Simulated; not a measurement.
## TaN (P-6m2): stress along the axis against strain, fitted and tested on a withheld row

System: TaN (P-6m2), 1 N and 1 Ta in the cell. From the study “TaN (P-6m2) under uniaxial strain along c”.

Method: DFT PBEsol, scalar-relativistic, plane waves, PAW; PAW set soft_1. Settings shared by all rows: cutoff 420 eV. Spin-orbit coupling is left out, which can matter for the heavy elements here. The PAW files were made for PBE; the program adapts parts of them to the functional of the run, but their partial waves stay those of PBE, an approximation that was not tested in this session. Only the zone centre was solved, so an instability at another wavevector cannot show here.

Stress is positive in compression; energies are extrapolated to zero smearing, and E0 is that at rest; the edges not held and the atoms are relaxed in each cell; all runs use 18×18×16 k points and Methfessel-Paxton smearing of 0.2 eV.

Computed values, one withheld:

```tsv
strain (%)	stress along the axis (GPa)
-4	35.49
-3	25.95
-2	16.86
-1	8.22
0	-0.01
1	?
2	-15.26
3	-22.35
4	-29.12
```

**Question.** Fit the rows given and predict the stress along the axis at strain = 1 %.

**Law.** Hooke's law makes the stress proportional to the strain at first, and higher-order elasticity bends the line, so a cubic is fitted; stress is positive in compression. In symbols, σ = c0 + c1 x + c2 x² + c3 x³, x in %, with stress along the axis in GPa.

**Fit.** Least squares on 8 rows gives c0 = 2.5428e-4, c1 = -8.0154, c2 = 0.1993 and c3 = -0.0038073.

```tsv
strain (%)	computed	fit	computed − fit
-4	35.49	35.494	-0.004
-3	25.95	25.943	0.007
-2	16.86	16.859	0.001
-1	8.22	8.219	0.001
0	-0.01	0.000	-0.010
2	-15.26	-15.264	0.004
3	-22.35	-22.355	0.005
4	-29.12	-29.116	-0.004
```

The slope at zero strain gives a Young’s modulus of −100 c1 = 802 GPa along c.

**Prediction.** At strain = 1 % the law predicts -7.820 GPa. The computed value is -7.82 GPa, within one unit of its last digit of the prediction. The row lies between fitted rows, so this is an interpolation. The miss is of the size of the rounding of the printed values.

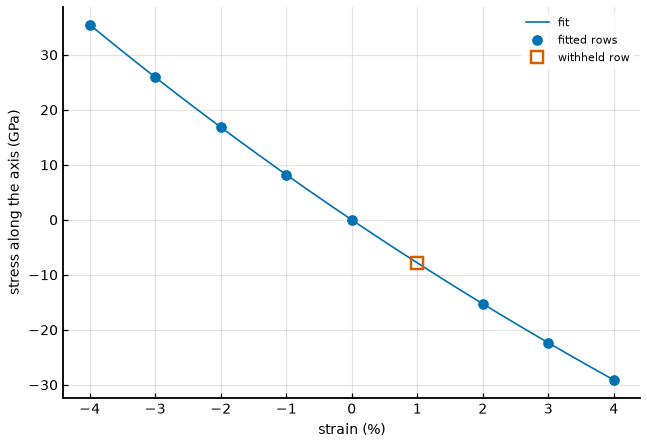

The rows, the fitted law and the withheld row.

Wall times in the study that this comes from, which may hold more runs than are used here (PBEsol, TaN, 2 atoms, cutoff 420 eV), all on 4 threads of Intel Xeon at 2.50GHz (Skylake/Cascade Lake), shared host:

| run | k-mesh | runs | wall time |
| --- | --- | --- | --- |
| cell relaxation | 18×18×14 | 1 | 24 s |
| cell relaxation | 18×18×16 | 9 | 21 s to 4.1 min each |
| DFPT phonons | 18×18×16 | 9 | 53 s to 3 min each |

[Logs are printed without paths, hosts, clocks, repeated set-up lines and the standing remarks that a program may print on its own settings, such as how far it seeks lower states.]

[Hosts, paths, dates, database ids (printed as entryN), source tags and the programs' standing remarks are cut or masked in the printed files.]
